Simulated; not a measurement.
Run report: C, single-point calculation

System: C (14 atoms in the cell).
Method: DFT PBE, scalar-relativistic, plane waves, PAW, no spin polarisation.

The structure derives from an entry of the Crystallography Open Database. It belongs to a series of runs on one base structure; here: the database's cell and atoms.

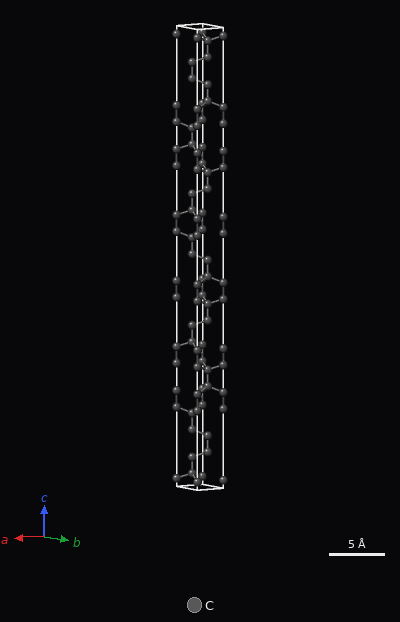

Figure 1. The structure (ball-and-stick view of the cell 3 times as large as that of the calculation, set on its symmetry axes, seen at an oblique angle). Near neighbours in the crystal (not all of them lie inside the picture): C has 4 C at 1.54 Å.

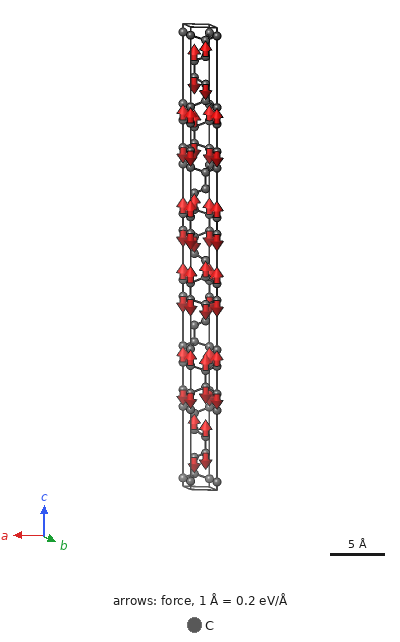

Figure 2. Forces on the atoms as red arrows (ball-and-stick view of the cell 3 times as large as that of the calculation, set on its symmetry axes, seen at an oblique angle); the smallest are left out. The largest act on C13, C14 (0.33 eV/Å); C11, C12 (0.32 eV/Å); C5, C6, C7, C8 (0.31 eV/Å). Atoms are counted from 1 in the order of the input and aren't labelled in the picture. The geometry is not a stationary point of this energy.

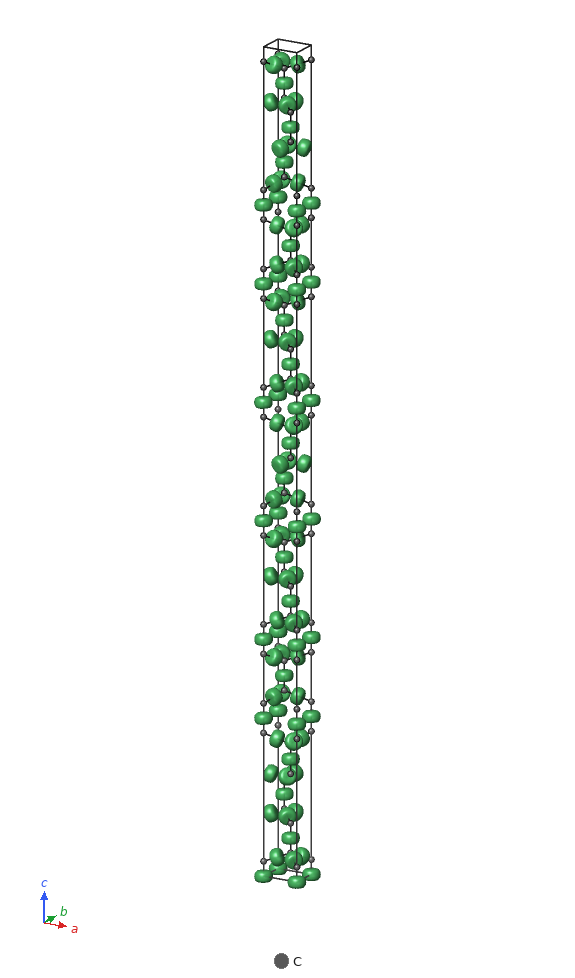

Figure 3. Isosurface of the ELF at 0.75 (green), seen slightly off an axis. Only the valence region is drawn (cores and ρ < 0.01 e/Å³ removed). Sticks mark near contacts. The outline is the cell set on symmetry axes. Core electrons are frozen (PAW), so the fields are smoothed inside the atomic spheres.

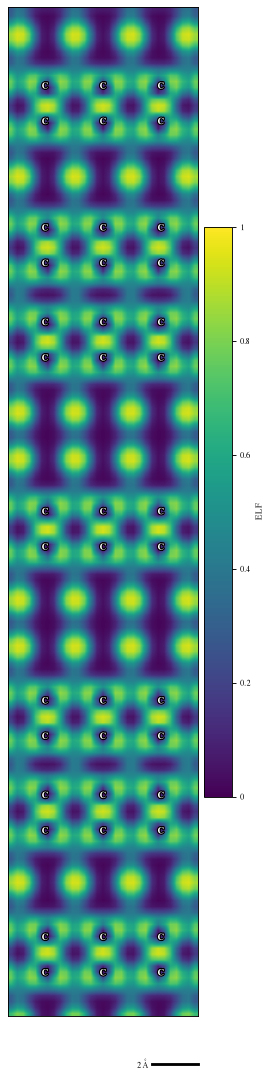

Figure 4. Electron localisation function on the (100) plane of the conventional cell. The section cuts through C sites.

The input and output of the run follow.

## Input file
```yaml
crystal:
  lattice:
    - [1.26105, 0.728067557, 14.415]
    - [-1.26105, 0.728067557, 14.415]
    - [0.0, -1.4561351139, 14.415]
  atoms:
    - { symbol: C, position: [0.01786, 0.01786, 0.01786] }
    - { symbol: C, position: [0.98214, 0.98214, 0.98214] }
    - { symbol: C, position: [0.17262, 0.17262, 0.17262] }
    - { symbol: C, position: [0.82738, 0.82738, 0.82738] }
    - { symbol: C, position: [0.20833, 0.20833, 0.20833] }
    - { symbol: C, position: [0.79167, 0.79167, 0.79167] }
    - { symbol: C, position: [0.26786, 0.26786, 0.26786] }
    - { symbol: C, position: [0.73214, 0.73214, 0.73214] }
    - { symbol: C, position: [0.30357, 0.30357, 0.30357] }
    - { symbol: C, position: [0.69643, 0.69643, 0.69643] }
    - { symbol: C, position: [0.41071, 0.41071, 0.41071] }
    - { symbol: C, position: [0.58929, 0.58929, 0.58929] }
    - { symbol: C, position: [0.44643, 0.44643, 0.44643] }
    - { symbol: C, position: [0.55357, 0.55357, 0.55357] }
basis:
  ecutwfc: 420
kpoints:
  mp_grid: { grid: [12, 12, 12] }
hamiltonian:
  xc: pbe
scf:
  occupations: { method: gaussian, width: 0.02 }
output:
  forces: true
  stress: true
  eigenvalues: true
  populations: true
  write_density: true
  write_potential: true
  elf: true
  volumetric_format: npy
```

Command:
```bash
dft run input.yaml --threads 4 --pin off --max-ram 10240MiB --backend cpu --events-out ev --progress --plain --runs-dir out
```

## Output
```
basis.fft_grid_basis auto: the FFT boxes are laid along the combinations [[1, -1, 0], [0, 1, 0], [0, -1, 1]] of the cell's own vectors, 2.522, 14.488 and 2.522 Å long. The dense box has 18×100×18 points. Along the cell's own vectors, as sized, it would have 100×100×100, 30.86 times as many. Of the 12 symmetry operations that the crystal satisfies within crystal.symmetry.tolerance (time reversal apart; of a slab, those that keep its plane) the dense box along the cell's own vectors carries 12, and the one as laid loses 8 of those. basis.fft_grid_basis: typed keeps the cell's own vectors: state it where this run's energies or levels are differenced outside the engine with another run's, or held beside a run that keeps those vectors. Those combinations have planes normal to reciprocal vector 3, as the cell's own vectors have. Each planar average written beside output.write_density, output.write_potential has a row for each plane of the box: 18. The volumetric files lie along those combinations, not along the cell's own vectors: a cube or XSF file states them, and fields.json those of NumPy files.
Engine: dft, x86_64-unknown-linux-gnu
Pseudopotentials: kind: paw
Pseudopotential: C, paw, valence charge 4, recommended cutoff 420 eV (normal), C.paw
Functional definition: PBE
  parameter kappa = 0.804
  parameter beta = 0.06672455060314922
  exchange = pbe_x(kappa = kappa, mu = beta*pi^2/3)
  correlation = pbe_c(beta = beta)
Crystal: 14 atoms, lattice volume = 79.409 Å³
Basis set: ecut = 420 eV, 1567 PW (Γ), FFT grids on a1−a2, a2, −a2+a3, exchange–correlation on 36×200×36 points (8 copies of the dense FFT grid, shifted against one another)
Bands: 42, of which v1, the nominal top of the filled ones, is band 28 counted from 1 (27 counted from 0)
Symmetry: 12 space group operations
Space group: R-3m (ITA 166), of the structure as read, at distance tolerance 4.3e-5 Å
k-points: 189 of 1728
Non-local potential: C, projectors of the file, l = 0: 2, l = 1: 2, l = 2: 1
PAW form: soft (Blöchl's): semilocal exchange-correlation on the pseudo side does not see the compensation charge
PAW one-centre angular grid: C, 110 points (default); XC on 64 Gauss nodes
Initial density: superposition of atomic densities (neutral atoms: chi_scale 0, normalization atom), corrected by the library's trained network
Initial wavefunctions: pseudopotential atomic-orbital guess
Functional: x = pbe(κ = 0.804, μ = 0.2195149727645171), c = pbe(β = 0.06672455060314922)
SCF iter   1: F=—  HF=-3511.219887 eV  |F-HF|=—  |Δ(HF+E_count)|=         —  Δρ=3.03e-3  dr2=4.11e-3  ethr=1.77e-3  ⟨swp⟩=6.2  Hψ=35316  notcnv=0  defer=344
preconditioner: auto → none  [insulator: Δε(μ)=4.382 eV  Ē_g=17.045 eV  σ=0.020 eV  W_gap=1.00  n_scr=10 (ndim 8)  ℏωp=31.2 eV  f_vac=0.000  D(μ)=0.00/eV (n_scr^D=0)  ε∞_Penn≈4.3]
SCF iter   2: F=—  HF=-3511.219724 eV  |F-HF|=—  |Δ(HF+E_count)|=   1.64e-4  Δρ=1.34e-3  dr2=6.32e-4  ethr=7.34e-6  ⟨swp⟩=2.1  Hψ=15008  notcnv=0  defer=1194
SCF iter   3: F=—  HF=-3511.219976 eV  |F-HF|=—  |Δ(HF+E_count)|=   2.53e-4  Δρ=3.14e-4  dr2=5.13e-5  ethr=1.13e-6  ⟨swp⟩=2.4  Hψ=10726  notcnv=0  defer=1194
SCF iter   4: F=—  HF=-3511.220001 eV  |F-HF|=—  |Δ(HF+E_count)|=   2.47e-5  Δρ=8.12e-5  dr2=2.06e-6  ethr=9.16e-8  ⟨swp⟩=2.0  Hψ=10286  notcnv=0  defer=1194
SCF iter   5: F=—  HF=-3511.220003 eV  |F-HF|=—  |Δ(HF+E_count)|=   1.82e-6  Δρ=1.24e-5  dr2=1.03e-7  ethr=3.69e-9  ⟨swp⟩=2.0  Hψ=11520  notcnv=0  defer=1194
SCF iter   6: F=-3511.220003 eV  HF=-3511.220003 eV  |F-HF|=1.19e-9  |Δ(HF+E_count)|=   5.97e-9  Δρ=2.78e-6  dr2=4.25e-9  ethr=1.79e-10  ⟨swp⟩=15.0  Hψ=52238  notcnv=0
SCF 1 converged in 6 iterations: F = -3511.220003 eV  dr2 = 4.25e-9
  greatest PAW one-centre occupation: 0.645 electrons in one spin orbital (limit 2), on the C atom at site 11 (counted from 0), in its partial waves of l = 0
SCF converged after 6 iterations
Free energy (F): -3511.220003 eV
Harris-Foulkes:  -3511.220003 eV  (|F-HF|=1.19e-9)
Internal energy: -3511.220003 eV  (E = F + TS)
E sigma→0 (E₀):  -3511.220003 eV
Fermi energy:    15.581017 eV
--- Per-component energies (eV) ---
  E_band       = 242.875804
  E_kinetic    = 1291.693313
  E_local      = -858.678289  (includes V_loc(G=0)·N_el)
  E_nonlocal   = 373.306309
  E_hartree    = 188.281206
  E_xc         = -682.070774
  E_vxc        = -846.770153  (∫ρ·V_xc dr)
  E_paw        = -1389.073075  (= ΣΔE_a)
  E_vpaw       = -93.237194  (= ΣTr[D̂ρ^β])
  E_aug_tail   = 0.000125  (compensation charges beyond the density's cutoff)
  E_ewald      = -2434.678819
  E_smearing   = -0.000000  (= −TS)
  E_closure    = -0.000000  (closes the sum)
  Σ components = -3511.220003   (vs F -3511.220003, Δ=0.00e0)
--- Forces (eV/Å), atoms counted from 1 ---
  atom   1  C      0.00000000    -0.00000000    -0.01582007
  atom   2  C      0.00000000     0.00000000     0.01582007
  atom   3  C      0.00000000     0.00000000     0.01977986
  atom   4  C      0.00000000    -0.00000000    -0.01977986
  atom   5  C      0.00000000    -0.00000000    -0.30476962
  atom   6  C      0.00000000     0.00000000     0.30476962
  atom   7  C      0.00000000     0.00000000     0.30616776
  atom   8  C      0.00000000    -0.00000000    -0.30616776
  atom   9  C      0.00000000    -0.00000000    -0.01528057
  atom  10  C      0.00000000     0.00000000     0.01528057
  atom  11  C      0.00000000    -0.00000000    -0.32224447
  atom  12  C      0.00000000     0.00000000     0.32224447
  atom  13  C      0.00000000     0.00000000     0.32722052
  atom  14  C      0.00000000    -0.00000000    -0.32722052
  max |Σ_I F_I| component: 5.55e-17 eV/Å
--- Stress (GPa, compression-positive) ---
       -0.304286       0.000000      -0.000000
        0.000000      -0.304286       0.000000
       -0.000000       0.000000       6.695916
  P = ⅓ Tr σ = 2.0291 GPa (20.291 kbar)
--- Band table (eV; the first three rows and the last of 189) ---
  k-point 0: bands = ["-8.1709", "-7.6250", "-7.5873", "-5.9431", "-5.9293", "-3.3339", "-3.3320", "1.1134", "1.1230", "5.5139", "5.5367", "10.3138", "10.3791", "10.5310", "10.5310", "10.5600", "10.5600", "11.2629", "11.2629", "11.3385", "11.3385", "12.5081", "12.5081", "12.6177", "12.6177", "13.2654", "13.3952", "13.3952", "18.7352", "18.7352", "19.0524", "19.5863", "19.5863", "19.9763", "19.9763", "20.1973", "20.5828", "21.1299", "21.1299", "21.2446", "21.4179", "21.4179"]
  k-point 1: bands = ["-7.9998", "-7.4725", "-7.3994", "-5.8304", "-5.7080", "-3.2520", "-3.0983", "1.1635", "1.3680", "5.4947", "5.7577", "9.6500", "9.7399", "10.1486", "10.1503", "10.1967", "10.3838", "10.4265", "10.6560", "10.9137", "11.0371", "11.6787", "11.9805", "12.2247", "12.3669", "12.6734", "13.0061", "13.1360", "18.8169", "19.1247", "19.2787", "19.4867", "19.9260", "20.0045", "20.3508", "20.6217", "20.9647", "21.1508", "21.3761", "21.6368", "21.7543", "21.9263"]
  k-point 2: bands = ["-7.4884", "-6.9923", "-6.8622", "-5.3916", "-5.1499", "-2.8556", "-2.5540", "1.4961", "1.8905", "5.6355", "6.1198", "7.6485", "7.8097", "8.3570", "8.8136", "9.3145", "9.3756", "9.5386", "10.0645", "10.1351", "10.2582", "10.2945", "10.7476", "11.0355", "11.5386", "11.7125", "12.3748", "12.4885", "18.4901", "18.9245", "19.4622", "20.0286", "20.0567", "20.5172", "21.0287", "21.1529", "21.3043", "21.5730", "21.7270", "22.0121", "22.7511", "22.9345"]
  k-point 188: bands = ["-8.0347", "-8.0243", "-6.9145", "-6.8961", "-4.7270", "-4.7126", "-2.3739", "-0.0743", "3.1791", "3.2119", "7.9469", "7.9770", "10.4498", "10.4498", "10.7741", "10.7741", "10.8987", "10.8987", "11.8600", "11.8600", "11.9340", "11.9340", "12.3492", "12.3746", "13.1332", "13.1332", "13.1602", "13.1602", "18.9991", "18.9991", "19.0716", "19.0716", "19.5022", "19.5720", "20.4902", "20.4902", "20.7496", "20.7496", "20.8853", "21.1631", "21.5424", "21.5424"]
--- Löwdin populations: 14 sites ---
  site symbol       q [e]
     0      C      3.9860
     1      C      3.9860
     2      C      3.9857
     3      C      3.9857
     4      C      3.9809
     5      C      3.9809
     6      C      3.9810
     7      C      3.9810
     8      C      3.9857
     9      C      3.9857
    10      C      3.9912
    11      C      3.9912
    12      C      3.9913
    13      C      3.9913
  spilling = 0.003508 (of n_electrons = 56.000000)
```

## Results in brief

```tsv
quantity	value
outcome	converged
space group (tolerance 0.01 Å)	R-3m (166)
electrons treated	56
free energy	−3511.2200 eV
Fermi energy	15.581 eV
gap on the k-point mesh	4.37 eV
pressure	2.03 GPa
largest force (length of the vector)	0.327 eV/Å
hardware	4 threads of Intel Xeon @ 2.50GHz (Skylake/Cascade Lake), 189 GiB of memory available, shared host
wall time	25 s (CPU time 94 s)
peak memory	0.76 GiB
```
